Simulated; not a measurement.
## Single-point calculation, with input and output: Al₁₅FeN₁₆ (part 1 of 3)

Al₁₅FeN₁₆ (slab, 32 atoms in the cell), computed with DFT PBEsol, scalar-relativistic, plane waves, PAW, spin-polarised.

The structure derives from an entry of the Crystallography Open Database. It belongs to a series of runs on one base structure; here: Fe in place of Al. Figures and captions count atoms from 1; the log counts them from 0 in places.

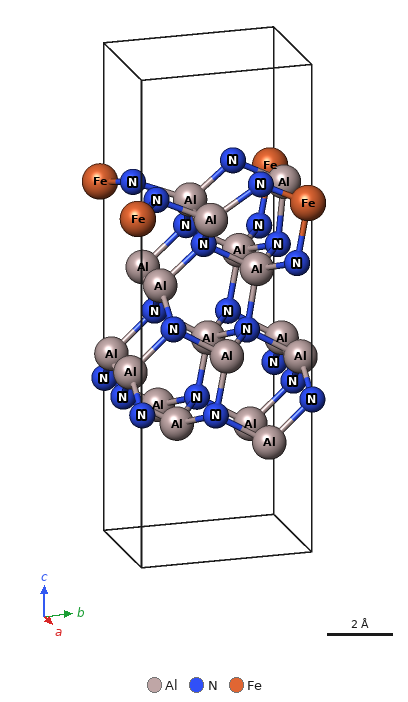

Fig. 1: The structure (ball-and-stick view of the cell of the calculation, with the vacuum cut short, seen slightly off an axis).

## Summary

```json
{"quantity": "outcome", "value": "converged"}
{"quantity": "electrons treated", "value": "141"}
{"quantity": "free energy", "value": "−18399.0977 eV"}
{"quantity": "work function, top face", "value": "6.63 eV"}
{"quantity": "work function, bottom face", "value": "4.61 eV"}
{"quantity": "Fermi energy", "value": "−0.295 eV"}
{"quantity": "gap on the k-point mesh", "value": "none (metallic)"}
{"quantity": "net moment of the cell", "value": "3.25 μB"}
{"quantity": "integrated absolute moment", "value": "3.51 μB"}
{"quantity": "work function (upper face)", "value": "6.63 eV"}
{"quantity": "largest force (length of the vector)", "value": "1.192 eV/Å"}
{"quantity": "hardware", "value": "4 threads of Arm Neoverse N1, 98 GiB of memory available, shared host"}
{"quantity": "wall time", "value": "57 min (CPU time 3.8 h)"}
{"quantity": "peak memory", "value": "7.2 GiB"}
```

## Remarks

The program warns: the state was not tested for a lower one; the exchange-correlation potential is rough where the density is thin.

## The input
```yaml
crystal:
  lattice:
    - [6.2220043, 0.0, 0.0]
    - [-1.55550108, 5.66032109, 0.0]
    - [0.0, 0.0, 26.4154428299]
  atoms:
    - { symbol: Al, position: [0.44107947, 0.76431788, 0.3407097908] }
    - { symbol: Al, position: [0.94107947, 0.76431788, 0.3407097908] }
    - { symbol: Al, position: [0.075519395, 0.30207758, 0.3556596007] }
    - { symbol: Al, position: [0.575519395, 0.30207758, 0.3556596007] }
    - { symbol: "N", position: [0.366635695, 0.46654278, 0.3752438506] }
    - { symbol: "N", position: [0.866635695, 0.46654278, 0.3752438506] }
    - { symbol: "N", position: [0.00107562, 0.00430248, 0.3901936605] }
    - { symbol: "N", position: [0.50107562, 0.00430248, 0.3901936605] }
    - { symbol: Al, position: [0.247719015, 0.99087606, 0.4304086403] }
    - { symbol: Al, position: [0.747719015, 0.99087606, 0.4304086403] }
    - { symbol: Al, position: [0.38215894, 0.52863576, 0.4453584503] }
    - { symbol: Al, position: [0.88215894, 0.52863576, 0.4453584503] }
    - { symbol: "N", position: [0.17327524, 0.69310096, 0.4649427002] }
    - { symbol: "N", position: [0.67327524, 0.69310096, 0.4649427002] }
    - { symbol: "N", position: [0.307715165, 0.23086066, 0.4798925101] }
    - { symbol: "N", position: [0.807715165, 0.23086066, 0.4798925101] }
    - { symbol: Al, position: [0.0539922534, 0.2181678506, 0.5208469788] }
    - { symbol: Al, position: [0.5527968472, 0.2094095462, 0.5212553772] }
    - { symbol: Al, position: [0.1919552578, 0.7530810889, 0.5368029786] }
    - { symbol: Al, position: [0.683912538, 0.7483445192, 0.5367663111] }
    - { symbol: "N", position: [0.4808246592, 0.916858936, 0.5540260321] }
    - { symbol: "N", position: [0.9787439482, 0.9194202063, 0.5537288995] }
    - { symbol: "N", position: [0.1149672572, 0.4591374571, 0.5689019842] }
    - { symbol: "N", position: [0.6122441471, 0.4521135745, 0.5688363881] }
    - { symbol: Al, position: [0.3560265296, 0.428708032, 0.6109432758] }
    - { symbol: Al, position: [0.8595816393, 0.4392495589, 0.6087429105] }
    - { symbol: Al, position: [0.4958980016, 0.9495688942, 0.6285573605] }
    - { symbol: Fe, position: [0.9931774264, 0.9802667282, 0.6248258947], spin: 0.96 }
    - { symbol: "N", position: [0.2715097347, 0.1118699616, 0.6342311062], spin: 0.14 }
    - { symbol: "N", position: [0.7930920929, 0.1345664814, 0.6357054325], spin: 0.17 }
    - { symbol: "N", position: [0.4538408202, 0.6594834529, 0.6577162439], spin: 0.6 }
    - { symbol: "N", position: [0.9141003232, 0.7207991122, 0.6484732192], spin: 0.12 }
basis:
  ecutwfc: 420.0
  fft_grid_basis: typed
kpoints:
  mp_grid: { grid: [10, 11, 1] }
hamiltonian:
  xc: pbesol
  pseudopotentials: { kind: paw }
scf:
  occupations: { method: gaussian, width: 0.05 }
output:
  forces: true
  eigenvalues: true
  populations: true
  band_densities:
    - { e_range: [-2.0, -1.0] }
    - { e_range: [-1.0, -0.5] }
    - { e_range: [-0.5, -0.25] }
    - { e_range: [-0.25, 0.0] }
    - { e_range: [0.0, 0.25] }
    - { e_range: [0.25, 0.5] }
    - { e_range: [0.5, 1.0] }
    - { e_range: [1.0, 1.5] }
  band_residual_tolerance: 1.0e-05
  write_potential: true
  elf: true
  write_density: true
  volumetric_format: npy
efield:
  axis: 3
  dipole_correction: true
  ramp_width: 0.04
magnetization:
  spin_polarized: true
checkpoint:
  read: start.run
  write: ck
  compress: false
  write_wavefunctions: false
  write_every: 100000
```

Launched with:
```bash
dft run input.yaml --threads 4 --pin off --max-ram 8847MiB --backend cpu --events-out ev --progress --plain --runs-dir out
```

## Output
```
Warning: checkpoint.read: spin seed differs: saved f3634c6ca035…, current d5d08c2c17ec…; the loaded state replaces the seed-built initial guess (but the starting_ns of a DFT+U solve that opens without the state's occupation matrices), so the run may converge into the producing seed's basin, or, where the symmetry group that follows from this deck's starting moments and starting_ns does not hold the saved magnetisation, lose that magnetisation at its first build. Where atoms have moved since the state was saved, this difference can also decide whether moments are moved with them. A self-consistent run of this deck without the state starts from its starting moments and, under a DFT+U term, its starting_ns
Engine: dft, aarch64-unknown-linux-gnu
Pseudopotentials: kind: paw
Pseudopotential: Al, paw, valence charge 3, recommended cutoff 420 eV (normal), Al.paw
Pseudopotential: N, paw, valence charge 5, recommended cutoff 420 eV (normal), N.paw
Pseudopotential: Fe, paw, valence charge 16, recommended cutoff 420 eV (normal), Fe.paw
Functional definition: PBEsol
  exchange = pbesol_x
  correlation = pbesol_c
Crystal: 32 atoms, lattice volume = 930.313 Å³
Basis set: ecut = 420 eV, 18189 PW (Γ), exchange–correlation on 90×80×360 points (8 copies of the dense FFT grid, shifted against one another)
Bands: 104, of which v1, the nominal top of the filled ones, is band 71 counted from 1 (70 counted from 0)
Symmetry: 1 space group operations
k-points: 56 of 110 (time reversal used)
Non-local potential: Al, projectors of the file, l = 0: 2, l = 1: 2, l = 2: 1
Non-local potential: N, projectors of the file, l = 0: 2, l = 1: 2, l = 2: 1
Non-local potential: Fe, projectors of the file, l = 0: 3, l = 1: 2, l = 2: 3, l = 3: 1
PAW form: soft (Blöchl's): semilocal exchange-correlation on the pseudo side does not see the compensation charge
PAW frozen core: Al, regenerated for the run's functional, and the local potential with it (the file was generated under x = pbe(κ = 0.804, μ = 0.2195149727645171), c = pbe(β = 0.06672455060314922))
PAW frozen core: N, regenerated for the run's functional, and the local potential with it (the file was generated under x = pbe(κ = 0.804, μ = 0.2195149727645171), c = pbe(β = 0.06672455060314922))
PAW frozen core: Fe, regenerated for the run's functional, and the local potential with it (the file was generated under x = pbe(κ = 0.804, μ = 0.2195149727645171), c = pbe(β = 0.06672455060314922))
PAW one-centre angular grid: Al, 110 points (default); XC on 64 Gauss nodes
PAW one-centre angular grid: N, 110 points (default); XC on 64 Gauss nodes
PAW one-centre angular grid: Fe, 590 points (default); XC on 64 Gauss nodes
Initial density: read from a saved state, or passed on in memory by an earlier SCF of this step, an earlier step, the calling program or the single point that the run made first
Stability of the state it starts from, as read at its close in the collinear treatment: not read negative (Ritz values of 1 − χ₀K, real part plus size of imaginary part, from 0.50 to 1.1, by its mixing steps under no symmetry); its run was given moments
Starting moments: Σ|m| = 1.99 μB on 5 of 32 sites; this step starts from the density that it was given
Initial wavefunctions: pseudopotential atomic-orbital guess
Functional: x = pbesol(κ = 0.804, μ = 0.12345679012345678), c = pbesol(β = 0.046)
iter 1 solved again at ethr=1.33e-5 eV; its pass at ethr=3.10e-3 eV (dr2=1.88e-2 eV) is discarded
```
